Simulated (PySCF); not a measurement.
**C₃H₃N: a look at the electrons**

For C₃H₃N, the scripts below pull one bond apart with RHF, UHF and CASSCF, analyse its density (charges, bond critical points, surface potential) and measure its response to a uniform field.

The runs use PySCF 2.14.0; levels as typed in each script, gas phase, geometry from GFN2-xTB.

## (1) Starting geometry

SMILES `C=CC#N`, 7 atoms, charge 0, spin multiplicity 1.

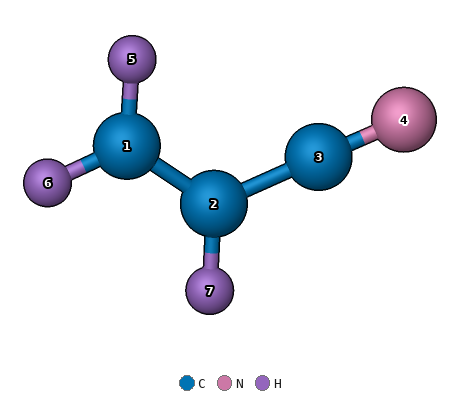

The geometry (carbon blue, nitrogen pink, hydrogen purple); atoms are numbered from 1 in the order of the file.

As a file:

```mol
C3H3N
  3D, bonds by distance, orders not assigned

  7  6  0  0  0  0  0  0  0  0999 V2000
    1.5865   -0.3562    0.0000 C   0  0
    0.5770    0.5065    0.0000 C   0  0
   -0.7727    0.0948    0.0000 C   0  0
   -1.8723   -0.2291    0.0000 N   0  0
    1.4194   -1.4209    0.0000 H   0  0
    2.6108   -0.0240    0.0000 H   0  0
    0.7306    1.5782    0.0000 H   0  0
  1  2  8  0
  2  3  8  0
  3  4  8  0
  1  5  8  0
  1  6  8  0
  2  7  8  0
M  END
```

## (2) Stretching a bond (6-31g*)

input.py

```python
import numpy as np
from pyscf import gto, scf, mcscf

mol = gto.M(atom='''
C      1.58654    -0.35619     0.00000
C      0.57704     0.50649     0.00000
C     -0.77267     0.09480     0.00000
N     -1.87230    -0.22913     0.00000
H      1.41936    -1.42087     0.00000
H      2.61078    -0.02401     0.00000
H      0.73055     1.57825     0.00000
''', basis='6-31g*', charge=0, spin=0, verbose=4)
# stretch the bond between atoms 2 and 3, from long to short, fragments rigid
a, b, move = 1, 2, [2, 3]
xyz = mol.atom_coords(unit='Angstrom')
u = xyz[b] - xyz[a]
r0 = np.linalg.norm(u)
rows, last, dm_u = [], None, None
for r in [4.26, 3.34, 2.74, 2.36, 2.05, 1.82, 1.67, 1.52, 1.4]:
    new = xyz.copy()
    new[move] += u / r0 * (r - r0)
    m = mol.set_geom_(new, unit='Angstrom', inplace=False)
    rhf = scf.RHF(m).density_fit(auxbasis='def2-universal-jkfit').run()
    uhf = scf.UHF(m).density_fit(auxbasis='def2-universal-jkfit').newton()
    if dm_u is None:
        c = rhf.mo_coeff
        h = m.nelectron // 2 - 1
        ca, cb = c.copy(), c.copy()
        ca[:, h], cb[:, h] = (c[:, h] + c[:, h + 1]) / 2**.5, (c[:, h] - c[:, h + 1]) / 2**.5
        dm_u = np.array([x[:, :h + 1] @ x[:, :h + 1].T for x in (ca, cb)])
    uhf.kernel(dm0=dm_u)
    for _ in range(3):
        c, _, stable, _ = uhf.stability(return_status=True)
        if stable:
            break
        uhf.kernel(c, uhf.mo_occ)
    dm_u = uhf.make_rdm1()
    mc = mcscf.CASSCF(rhf, 2, 2)
    mc.natorb = True
    mc.fix_spin_(ss=0)
    guess = mcscf.addons.make_natural_orbitals(uhf)[1] if last is None else mcscf.project_init_guess(mc, last.mo_coeff, last.mol)
    mc.kernel(guess)
    last = mc
    act = slice(mc.ncore, mc.ncore + mc.ncas)
    print('r %.3f  RHF %.6f  UHF %.6f  <S^2> %.3f  CASSCF %.6f  occupations' % (r, rhf.e_tot, uhf.e_tot, uhf.spin_square()[0], mc.e_tot), mc.mo_occ[act].round(4))
    rows.append((new, rhf.e_tot, uhf.e_tot, uhf.spin_square()[0], mc.e_tot, mc.mo_occ[act], mc.mo_coeff[:, act], dm_u[0] - dm_u[1], rhf.converged and uhf.converged and mc.converged))
    np.savez('result.npz', **{k: [row[i] for row in rows] for i, k in enumerate('xyz rhf uhf s2 cas occ c spin ok'.split())})
```

The run is started by

```
$ OMP_NUM_THREADS=1 python input.py
```

## (4) Density, bond paths and surface potential (wB97X/cc-pvtz)

input.py

```python
import numpy as np
from pyscf import gto, scf, dft
from pyscf.scf import atom_ks, atom_hf
from scipy.linalg import block_diag

def solve(mol, dm0=None, hcore=None):
    mf = (dft.UKS if mol.spin else dft.RKS)(mol, xc='wb97x')
    mf.grids.level = 3
    mf = mf.density_fit(auxbasis='def2-universal-jkfit')
    mf.conv_tol, mf.max_cycle = 1e-8, 80
    if hcore is not None:
        mf.get_hcore = lambda *args: hcore
    mf.kernel(dm0)
    if not mf.converged:
        mf = mf.newton().run(mf.mo_coeff, mf.mo_occ, max_cycle=30)
    assert mf.converged, 'SCF not converged'
    return mf

mol = gto.M(atom='''
C      1.58654    -0.35619     0.00000
C      0.57704     0.50649     0.00000
C     -0.77267     0.09480     0.00000
N     -1.87230    -0.22913     0.00000
H      1.41936    -1.42087     0.00000
H      2.61078    -0.02401     0.00000
H      0.73055     1.57825     0.00000
''', basis='cc-pvtz', charge=0, spin=0, verbose=4)
mf = solve(mol)
mf.analyze()
# spherically averaged free atoms, for the promolecule
atm = atom_ks.get_atm_nrks(mol, xc='wb97x')
pro = block_diag(*[(atm[a[0]][2] * atm[a[0]][3]) @ atm[a[0]][2].T for a in mol._atom])
np.savez('result.npz', e=mf.e_tot, c=mf.mo_coeff, occ=mf.mo_occ, eps=mf.mo_energy, pro=pro, dip=mf.dip_moment(verbose=0), s2=mf.spin_square()[0])
```

## (6) Response to an electric field (PBE/6-311+g**)

input.py, as its differences from that of step 4:

```diff
@@ -6,3 +6,3 @@
 def solve(mol, dm0=None, hcore=None):
-    mf = (dft.UKS if mol.spin else dft.RKS)(mol, xc='wb97x')
+    mf = (dft.UKS if mol.spin else dft.RKS)(mol, xc='pbe')
     mf.grids.level = 3
@@ -26,8 +26,14 @@
 H      0.73055     1.57825     0.00000
-''', basis='cc-pvtz', charge=0, spin=0, verbose=4)
+''', basis='6-311+g**', charge=0, spin=0, verbose=4)
+field = np.array([0.0, 0.01, 0.0])  # atomic units
+mol.set_common_orig(mol.atom_charges() @ mol.atom_coords() / mol.atom_charges().sum())
 mf = solve(mol)
-mf.analyze()
+out = dict(dm0=mf.make_rdm1(), d0=mf.dip_moment(unit='AU'), e0=mf.e_tot)
+for name, sign in (('p', 1), ('m', -1)):
+    h = mf.get_hcore() + sign * np.einsum('x,xij->ij', field, mol.intor('int1e_r'))
+    mi = solve(mol, mf.make_rdm1(), h)
+    out.update({'dm' + name: mi.make_rdm1(), 'd' + name: mi.dip_moment(unit='AU'), 'e' + name: mi.e_tot})
 # spherically averaged free atoms, for the promolecule
-atm = atom_ks.get_atm_nrks(mol, xc='wb97x')
+atm = atom_ks.get_atm_nrks(mol, xc='pbe')
 pro = block_diag(*[(atm[a[0]][2] * atm[a[0]][3]) @ atm[a[0]][2].T for a in mol._atom])
-np.savez('result.npz', e=mf.e_tot, c=mf.mo_coeff, occ=mf.mo_occ, eps=mf.mo_energy, pro=pro, dip=mf.dip_moment(verbose=0), s2=mf.spin_square()[0])
+np.savez('result.npz', pro=pro, **out)
```

(Steps that only read results are left out.)

Q: Predict the outcome of this session. Wanted: dipole moment; HOMO, LUMO; polarisability along the field.

As calculated:

| quantity | value |
| --- | --- |
| cost of the stretch to 4.3 Å, CASSCF and RHF (6-31g*) | 5.7 and 9.2 eV |
| dipole moment (wB97X/cc-pvtz) | 4.00 D |
| HOMO, LUMO (wB97X/cc-pvtz) | -10.73, 0.57 eV |
| polarisability along the field (PBE/6-311+g**) | 33.5 bohr³ |

**Reading.** RHF rises too steeply at long distance, since it keeps both electrons in one orbital and so mixes in ionic fragments. At wB97X/cc-pvtz: The highest Hirshfeld charge is on C3 (+0.08 e), the lowest on N4 (−0.22 e). A measured dipole moment of C3H3N is 3.882 D (NIST CCCBDB Release 22 (SRD 101), experimental dipoles); the calculated 4.00 D misses it by +0.12 D. The geometry is from GFN2-xTB, and vibration is left out. The geometry was not optimised at these levels.

**Sources of the measured values.**

Vinyl cyanide (C₃H₃N), free molecule: rotational constants, level spacings and dipole moment

Q: What are the rotational constants of the ground vibrational state?
A: For the main isotopologue in the gas, rotational spectroscopy gives A = 49850.69655 ± 0.00043 MHz, B = 4971.212565 ± 0.000037 MHz and C = 4513.828516 ± 0.000039 MHz, quoted from earlier work [1]. These constants include zero-point motion, whose effect is far larger than the stated uncertainties. A calculated equilibrium geometry therefore needs a vibrational correction before the comparison means anything at this precision.

Q: How do the constants change when the molecule vibrates?
A: Coupled fits to laboratory spectra, largely broadband and taken at room temperature, show shifts in both directions [1]. In the ν₁₀ state all three constants fall, to A = 49550.03 ± 0.63, B = 4965.6692 ± 0.0098 and C = 4509.6228 ± 0.0013 MHz [1]. In the combination state ν₁₁ + ν₁₅ they rise, to 49890.72 ± 0.61, 4992.6723 ± 0.0070 and 4531.6029 ± 0.0013 MHz [1]. The largest changes are in A, which is 51864.336 ± 0.036 MHz in 2ν₁₅ but 47990.329 ± 0.047 MHz in 3ν₁₁ [1]. The ν₁₄ state lies between these two, at 50344.872 ± 0.021 MHz [1].

Q: Which vibrational energies are known from the same spectra?
A: Perturbations in the rotational spectrum fix the spacings between interacting levels very closely. The ν₁₁ + ν₁₅ level lies 2.391494 ± 0.000005 cm⁻¹ above ν₁₀, and 2ν₁₁ + ν₁₅ lies 6.44502 ± 0.00003 cm⁻¹ above ν₁₀ + ν₁₁ [1]. Above 2ν₁₅, ν₁₄ follows at 18.31812 ± 0.00002 cm⁻¹ and 3ν₁₁ at 23.16415 ± 0.00003 cm⁻¹ [1]. These are differences between anharmonic levels, not fundamental frequencies. Harmonic calculations can easily err by more than the smaller gaps, and may even reverse the order of the levels.

Q: What is the dipole moment?
A: The larger component, μₐ, is 3.815 ± 0.012 D from earlier laboratory work [2]. The smaller one, μ_b, is less settled: laboratory determinations quoted from 1985 and 2011 gave 0.894 ± 0.068 D and 0.687 ± 0.008 D [2]. Relative intensities of a-type and b-type lines from the cold interstellar cloud TMC-1 give 0.80 ± 0.03 D, with μₐ held at the laboratory value [2].

Q: Which value of μ_b suits a comparison best?
A: The astronomical study finds that the previously derived μ_b cannot reproduce its b-type intensities [2]. Its own result lies between the 1985 and 2011 values, and differs from the 2011 one by more than the combined uncertainties. Until the disagreement is resolved, a calculated μ_b is better set against the range of these three values than against the one with the smallest stated error.

Sources

[1] "Laboratory Characterization and Astrophysical Detection of Vibrationally Excited States of Vinyl Cyanide in Orion-KL" (2014, arXiv:1407.4363)
[2] "CN and CCH derivatives of ethylene and ethane: Confirmation of the detection of CH$_3$CH$_2$CCH in TMC-1" (2024, arXiv:2404.07585)

From NIST CCCBDB Release 22 (SRD 101), experimental dipoles, for the gas of C3H3N: dipole moment 3.882 D.

Cost: 3 timed runs behind this (inputs of 7 atoms) took 10 to 48 s of wall time each, on one thread of Intel Xeon 6975P-C (Granite Rapids). The hosts were shared, so the times are rough.
